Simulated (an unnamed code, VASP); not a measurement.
# Cross-check of Ca2CuO3 between VASP and the unnamed code

Wanted: the spread between two codes on one cell, functional and k mesh. The cell is taken from a series of runs on this material, whose earlier steps may have relaxed or scaled it; both programs get it as it stands.

Main program and level: unnamed code; plane waves, with VASP 6.6.1 beside it; electric field gradients at PBE, DFT+U.

## (1) The structure

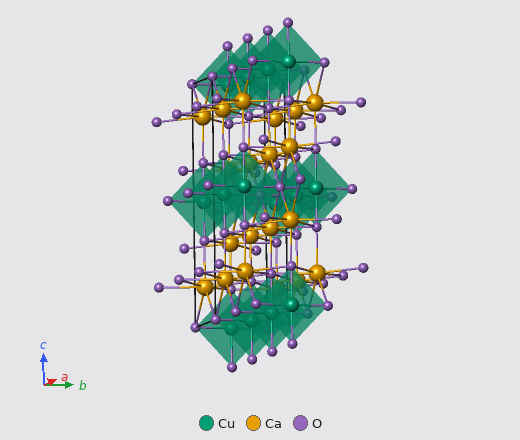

The cell as given, slightly off an axis (copper teal, calcium orange, oxygen purple). 3×1×1 cells are drawn. This picture shows the conventional cell, with its axes. Some periodic images of atoms are drawn too.

## (2) the unnamed code: electric field gradients, PBE, DFT+U

The unnamed code runs on its default PAW (the set named soft_2) files.

Field gradients test the density near the nuclei, where the PAW reconstruction matters most.

input.yaml reads:

```yaml
crystal:
  lattice:
    - [-1.6295, 1.8895, 6.1195]
    - [1.6295, -1.8895, 6.1195]
    - [1.6295, 1.8895, -6.1195]
  atoms:
    - { symbol: Cu, position: [0.5, 0.0, 0.5], spin: 1.0 }
    - { symbol: Ca, position: [0.15, 0.65, 0.5] }
    - { symbol: Ca, position: [0.85, 0.35, 0.5] }
    - { symbol: O, position: [0.0, 0.0, 0.0] }
    - { symbol: O, position: [0.34, 0.84, 0.5] }
    - { symbol: O, position: [0.66, 0.16, 0.5] }
magnetization:
  spin_polarized: true
kpoints:
  mp_grid: { grid: [7, 7, 7] }
scf:
  lower_state_search: "off"
  occupations: { method: fermi_dirac, width: 0.01 }
hamiltonian:
  xc: pbe
  hubbard: [{ species: Cu, l: d, u_eff: 5 }]
output:
  efg:
    contact_densities: true
    quadrupole_moments_barn: { Cu: -0.22, Ca: -0.0408, O: -0.02558 }
  forces: true
  eigenstates:
    nscf_kmesh: { grid: [7, 7, 7] }
    top_band: c44
    magnetocrystalline_anisotropy:
      directions:
        - [1, 0, 0]
        - [0, 1, 0]
        - [0, 0, 1]
        - [1, 1, 0]
        - [1, 0, 1]
        - [0, 1, 1]
        - [1, 1, 1]
  write_density: true
  write_potential: true
  elf: true
  volumetric_format: npy
```

On the command line:

```
$ dft run input.yaml --threads 2 --pin off --max-ram 5120MiB --backend cpu --events-out ev --progress --plain --runs-dir out
```

Numbers of over 12 decimals in the logs are rounded to 6 here.

The program printed:

```text
basis.fft_grid_basis auto: the FFT boxes are laid along the combinations [[1, -1, 0], [0, 1, 0], [0, 1, 1]] of the cell's own vectors, 4.990, 6.609 and 3.259 Å long. The dense box has 36×45×24 points. Along the cell's own vectors, as sized, it would have 45×45×45, 2.34 times as many. Of the 8 symmetry operations that the crystal satisfies within crystal.symmetry.tolerance (time reversal apart; of a slab, those that k [...]
Cu: projections on atomic orbitals take those of the free atom [Ne] 3s2 3p6 3d10 4s1, of charge +0.00 (hamiltonian.pseudopotentials.projection_atoms); the dataset's partial waves leave at most 2.0e-6 of an orbital's norm unspanned inside its sphere
Ca: projections on atomic orbitals take those of the free atom [Ne] 3s2 3p6 4s2, of charge +0.00 (hamiltonian.pseudopotentials.projection_atoms); the dataset's partial waves leave at most 2.9e-7 of an orbital's norm unspanned inside its sphere
O: projections on atomic orbitals take those of the free atom [He] 2s2 2p4, of charge +0.00 (hamiltonian.pseudopotentials.projection_atoms); the dataset's partial waves leave at most 1.9e-8 of an orbital's norm unspanned inside its sphere
Engine: dft, aarch64-unknown-linux-gnu
Pseudopotentials: kind: paw
Pseudopotential: Cu, paw, valence charge 19, recommended cutoff 420 eV (normal), Cu.paw
Pseudopotential: Ca, paw, valence charge 10, recommended cutoff 420 eV (normal), Ca.paw
Pseudopotential: O, paw, valence charge 6, recommended cutoff 420 eV (normal), O.paw
Functional definition: PBE
  parameter kappa = 0.804
  parameter beta = 0.066725
  exchange = pbe_x(kappa = kappa, mu = beta*pi^2/3)
  correlation = pbe_c(beta = beta)
Crystal: 6 atoms, lattice volume = 75.366 Å³
Basis set: ecut = 420 eV, 1483 PW (Γ), FFT grids on a1−a2, a2, a2+a3, exchange–correlation on 72×90×48 points (8 copies of the dense FFT grid, shifted against one another)
Bands: 35, of which v1, the nominal top of the filled ones, is band 29 counted from 1 (28 counted from 0)
Symmetry: 8 space group operations
Space group: Immm (ITA 71), of the structure as read, at distance tolerance 4.2e-5 Å
Magnetic group: BNS 71.533 (UNI 631), of the structure as read, at distance tolerance 4.2e-5 Å
k-points: 64 of 343
Non-local potential: Cu, projectors of the file, l = 0: 3, l = 1: 2, l = 2: 3, l = 3: 1
Non-local potential: Ca, projectors of the file, l = 0: 3, l = 1: 2, l = 2: 2
Non-local potential: O, projectors of the file, l = 0: 2, l = 1: 2, l = 2: 1
PAW form: soft (Blöchl's): semilocal exchange-correlation on the pseudo side does not see the compensation charge
PAW one-centre angular grid: Cu, 590 points (default); XC on 64 Gauss nodes
PAW one-centre angular grid: Ca, 110 points (default); XC on 64 Gauss nodes
PAW one-centre angular grid: O, 110 points (default); XC on 64 Gauss nodes
Initial density: superposition of atomic densities (chi_scale 0.1, normalization cell, long waves kept (reshape's long-wave potential 0.05 eV rms))
Starting moments: Σ|m| = 1 μB on 1 of 6 sites
Initial wavefunctions: pseudopotential atomic-orbital guess
Functional: x = pbe(κ = 0.804, μ = 0.219515), c = pbe(β = 0.066725)
SCF iter   1: F=—  HF=-11967.711983 eV  |F-HF|=—  |Δ(HF+E_count)|=         —  Δρ=8.09e-2 (↑8.09e-2 ↓4.92e-2)  dr2=9.98e0  dr2_m=1.22e0  M=0.163 μB ∫|m|=0.297 μB  β_m=0.30  ethr=3.10e-3  ⟨swp⟩=8.6  Hψ=22177  notcnv=0  defer=3
preconditioner: auto → Kerker (q_TF=auto, 2.604 Å⁻¹)  [metal: Δε(μ)=0.018 eV  Ē_g=13.680 eV  σ=0.010 eV  W_gap=0.40  n_scr=24 (ndim 8)  ℏωp=28.7 eV  f_vac=0.000  D(μ)=2.43/eV (n_scr^D=16)]
spin=Collinear: Kerker preconditioning applied to the charge; magnetization (m = ρ↑ − ρ↓) channel mixes plain (no charge-response kernel on spin).
SCF iter   2: F=—  HF=-11966.532149 eV  |F-HF|=—  |Δ(HF+E_count)|=    1.18e0  Δρ=4.68e-2 (↑4.68e-2 ↓3.65e-2)  dr2=3.45e0  dr2_m=7.50e-1  M=0.143 μB ∫|m|=0.222 μB  β_m=0.30  ethr=3.10e-3  ⟨swp⟩=2.9  Hψ=8085  notcnv=0  defer=237
SCF iter   3: F=—  HF=-11965.983558 eV  |F-HF|=—  |Δ(HF+E_count)|=   5.49e-1  Δρ=3.27e-2 (↑3.27e-2 ↓2.25e-2)  dr2=1.39e0  dr2_m=4.03e-1  M=0.143 μB ∫|m|=0.202 μB  β_m=0.30  ethr=3.10e-3  ⟨swp⟩=3.7  Hψ=7745  notcnv=0  defer=237
[...]
SCF iter   6: F=—  HF=-11965.675439 eV  |F-HF|=—  |Δ(HF+E_count)|=   2.32e-2  Δρ=1.12e-2 (↑9.67e-3 ↓1.12e-2)  dr2=2.44e-2  dr2_m=7.24e-2  M=0.143 μB ∫|m|=0.170 μB  β_m=0.30  ethr=1.88e-4  ⟨swp⟩=3.0  Hψ=8858  notcnv=0  defer=233
SCF iter   7: F=—  HF=-11965.674447 eV  |F-HF|=—  |Δ(HF+E_count)|=   9.92e-4  Δρ=8.62e-3 (↑6.97e-3 ↓8.62e-3)  dr2=1.18e-2  dr2_m=4.03e-2  M=0.143 μB ∫|m|=0.166 μB  β_m=0.30  ethr=4.28e-5  ⟨swp⟩=3.2  Hψ=6410  notcnv=0  defer=233
SCF iter   8: F=—  HF=-11965.677158 eV  |F-HF|=—  |Δ(HF+E_count)|=   2.71e-3  Δρ=7.36e-3 (↑7.36e-3 ↓3.95e-3)  dr2=8.04e-3  dr2_m=2.13e-2  M=0.143 μB ∫|m|=0.165 μB  β_m=0.30  ethr=2.07e-5  ⟨swp⟩=3.1  Hψ=8458  notcnv=0  defer=231
Mixer restart at iter 8: flushing history
spin-set hold released at iteration 8 (site moments contracting): the magnetisation degrees of freedom join the quasi-Newton model from the next iteration; the mixer history was flushed
[...]
SCF iter  15: F=—  HF=-11965.680837 eV  |F-HF|=—  |Δ(HF+E_count)|=   2.29e-7  Δρ=3.68e-5 (↑2.78e-5 ↓3.68e-5)  dr2=6.12e-6  dr2_m=4.70e-8  M=0.143 μB ∫|m|=0.157 μB  β_m=0.79  ethr=3.02e-8  ⟨swp⟩=2.5  Hψ=7028  notcnv=0  defer=230
SCF iter  16: F=—  HF=-11965.680836 eV  |F-HF|=—  |Δ(HF+E_count)|=   1.08e-6  Δρ=1.58e-5 (↑1.49e-5 ↓1.58e-5)  dr2=6.80e-7  dr2_m=2.47e-8  M=0.143 μB ∫|m|=0.157 μB  β_m=0.71  ethr=1.07e-8  ⟨swp⟩=2.0  Hψ=5523  notcnv=0  defer=230
iter 17 did not close the SCF: its close was put off for a magnetic moment that had not settled (scf_convergence_deferred on its scf_iter line)
SCF iter  17: F=-11965.680836 eV  HF=-11965.680836 eV  |F-HF|=3.06e-8  |Δ(HF+E_count)|=   1.64e-7  Δρ=5.01e-6 (↑5.01e-6 ↓4.46e-6)  dr2=7.69e-8  dr2_m=9.47e-9  M=0.143 μB ∫|m|=0.157 μB  β_m=0.86  ethr=1.75e-10  ⟨swp⟩=13.3  Hψ=33593  notcnv=0
iter 18 did not close the SCF: its close was put off for a magnetic moment that had not settled (scf_convergence_deferred on its scf_iter line)
SCF iter  18: F=-11965.680836 eV  HF=-11965.680836 eV  |F-HF|=6.44e-9  |Δ(HF+E_count)|=   9.66e-9  Δρ=2.26e-6 (↑1.48e-6 ↓2.26e-6)  dr2=1.51e-8  dr2_m=5.01e-10  M=0.143 μB ∫|m|=0.157 μB  β_m=0.93  ethr=1.35e-10  ⟨swp⟩=5.0  Hψ=24248  notcnv=0
iter 19 did not close the SCF: its close was put off for a magnetic moment that had not settled (scf_convergence_deferred on its scf_iter line)
SCF iter  19: F=-11965.680836 eV  HF=-11965.680836 eV  |F-HF|=6.55e-11  |Δ(HF+E_count)|=   1.36e-9  Δρ=9.88e-7 (↑5.64e-7 ↓9.88e-7)  dr2=1.53e-9  dr2_m=1.06e-10  M=0.143 μB ∫|m|=0.157 μB  β_m=0.96  ethr=2.64e-11  ⟨swp⟩=5.0  Hψ=23390  notcnv=0
SCF iter  20: F=-11965.680836 eV  HF=-11965.680836 eV  |F-HF|=1.09e-11  |Δ(HF+E_count)|=  3.57e-10  Δρ=1.71e-7 (↑1.71e-7 ↓1.18e-7)  dr2=7.12e-11  dr2_m=4.90e-12  M=0.143 μB ∫|m|=0.157 μB  ethr=2.68e-12  ⟨swp⟩=4.0  Hψ=21819  notcnv=0
SCF 1 converged in 20 iterations: F = -11965.680836 eV  dr2 = 7.12e-11
  greatest PAW one-centre occupation: 1.000 electrons in one spin orbital (limit 2), on the Cu atom at site 0 (counted from 0), in its partial waves of l = 0
NSCF: frozen V_eff on 64 k-points
Magnetocrystalline anisotropy: 0 of 64 k-points coupled
Magnetocrystalline anisotropy: 64 of 64 k-points coupled
SCF converged after 20 iterations
Magnetization: 0.1427 μB (28.5714 up, 28.4286 down)
Absolute magnetization: 0.1555 μB (∫|ρ↑−ρ↓|, with the PAW one-centre terms)
Spin contamination: 0.0011 ħ² per cell (⟨S²⟩ above its minimum at these occupations)
Per-site moments (μB) at R_I (Å): [(0.087581, 0.779419), (0.00052411, 0.959232), (0.00052411, 0.959232), (0.021601, 0.779419), (0.013648, 0.807774), (0.013648, 0.807774)]
Free energy (F): -11965.680836 eV
Harris-Foulkes:  -11965.680836 eV  (|F-HF|=1.09e-11)
Internal energy: -11965.680346 eV  (E = F + TS)
E sigma→0 (E₀):  -11965.680591 eV
Entropy (-TS):   -0.000490 eV (-0.082 meV/atom)
Fermi energy:    10.181466 eV
--- Per-component energies (eV) ---
  E_band       = -671.613077
  E_kinetic    = 1384.723092
  E_local      = -7809.786681  (includes V_loc(G=0)·N_el)
  E_nonlocal   = 664.141702
  E_hartree    = 3272.195641
  E_xc         = -588.739161
  E_vxc        = -744.910855  (∫ρ·V_xc dr)
  E_hubbard    = 0.996769  (on-site DFT+U / exact-exchange correction)
  E_vhub       = -21.797758  (the Hubbard potential's part of the band-sum identity)
  E_paw        = -3854.032819  (= ΣΔE_a)
  E_vpaw       = -688.381298  (= ΣTr[D̂ρ^β])
  E_aug_tail   = 0.007547  (compensation charges beyond the density's cutoff)
  E_ewald      = -5035.186435
  E_smearing   = -0.000490  (= −TS)
  E_closure    = 0.000000  (closes the sum)
  Σ components = -11965.680836   (vs F -11965.680836, Δ=0.00e0)
--- Forces (eV/Å), atoms counted from 1 ---
  atom   1  Cu     0.00000000     0.00000000    -0.00000000
  atom   2  Ca    -0.00000000     0.00000000    -0.17002554
  atom   3  Ca     0.00000000     0.00000000     0.17002554
  atom   4  O      0.00000000     0.00000000     0.00000000
  atom   5  O     -0.00000000     0.00000000    -0.39303196
  atom   6  O      0.00000000     0.00000000     0.39303196
  max |Σ_I F_I| component: 1.30e-28 eV/Å
--- PAW observables at the nuclei: V_zz in 10²¹ V/m², potentials from the cell's mean, atoms counted from 1 ---
  atom   1  Cu V_zz =    +3.824058   η = 0.2129   by run symmetry: allowed   C_q = -20.3424 MHz
            electrostatic potential = -3756.251075 V   contact ρ = 147553.728931 e/Å³   contact ρ_s (e/Å³): all electrons -0.231311, valence +0.057743
  atom   2  Ca V_zz =    -0.564411   η = 0.2049   by run symmetry: allowed   C_q = +0.5568 MHz
            electrostatic potential = -2217.571078 V   contact ρ = 41253.285935 e/Å³   contact ρ_s (e/Å³): all electrons +0.024932, valence +0.025541
  atom   3  Ca V_zz =    -0.564411   η = 0.2049   by run symmetry: allowed   C_q = +0.5568 MHz
            electrostatic potential = -2217.571078 V   contact ρ = 41253.285935 e/Å³   contact ρ_s (e/Å³): all electrons +0.024932, valence +0.025541
  atom   4  O  V_zz =   +12.524980   η = 0.3947   by run symmetry: allowed   C_q = -7.7470 MHz
            electrostatic potential = -624.575022 V   contact ρ = 2157.703891 e/Å³   contact ρ_s (e/Å³): all electrons +0.086229, valence +0.121792
  atom   5  O  V_zz =    +6.770007   η = 0.1150   by run symmetry: allowed   C_q = -4.1874 MHz
            electrostatic potential = -624.946728 V   contact ρ = 2157.309230 e/Å³   contact ρ_s (e/Å³): all electrons +0.105886, valence +0.125396
  atom   6  O  V_zz =    +6.770007   η = 0.1150   by run symmetry: allowed   C_q = -4.1874 MHz
            electrostatic potential = -624.946728 V   contact ρ = 2157.309230 e/Å³   contact ρ_s (e/Å³): all electrons +0.105886, valence +0.125396
--- Band table (eV; the first three rows and the last of 128) ---
  k-point 0 ↑: bands = [... 25 lower, 8.2008, 8.3775, 8.4908, 8.5238, 12.2115, 13.4350, 13.8436, 15.3376, ... 2 higher]
  k-point 1 ↑: bands = [... 25 lower, 8.1422, 8.2159, 8.2253, 9.0625, 12.9249, 14.0988, 14.6027, 15.3647, ... 2 higher]
  k-point 2 ↑: bands = [... 25 lower, 7.8222, 7.9661, 8.2549, 10.0722, 13.3603, 14.8014, 15.4256, 15.9025, ... 2 higher]
  k-point 63 ↓: bands = [... 25 lower, 7.8085, 8.3328, 8.4529, 8.8811, 13.1051, 14.3595, 14.9589, 15.0621, ... 2 higher]
Occupation matrices written to <dir>
```

Elapsed: 74 s, on 2 threads of Arm Neoverse V2, shared host; peak memory 0.77 GiB.

Reading the cycles: dr2 is the Hartree energy of the density residual (eV), the measure of convergence; HF is the Harris–Foulkes estimate of the energy, which meets the free energy F at convergence.

[end of part 1 of 2]

[Lines on the potential files, build, host, timing and source positions are cut from VASP's logs without a mark.]

[Logs are printed without paths, hosts, clocks, repeated set-up lines and the standing remarks that a program may print on its own settings, such as how far it seeks lower states.]

[Hosts, paths, dates, database ids (printed as entryN), source tags and the programs' standing remarks are cut or masked in the printed files.]
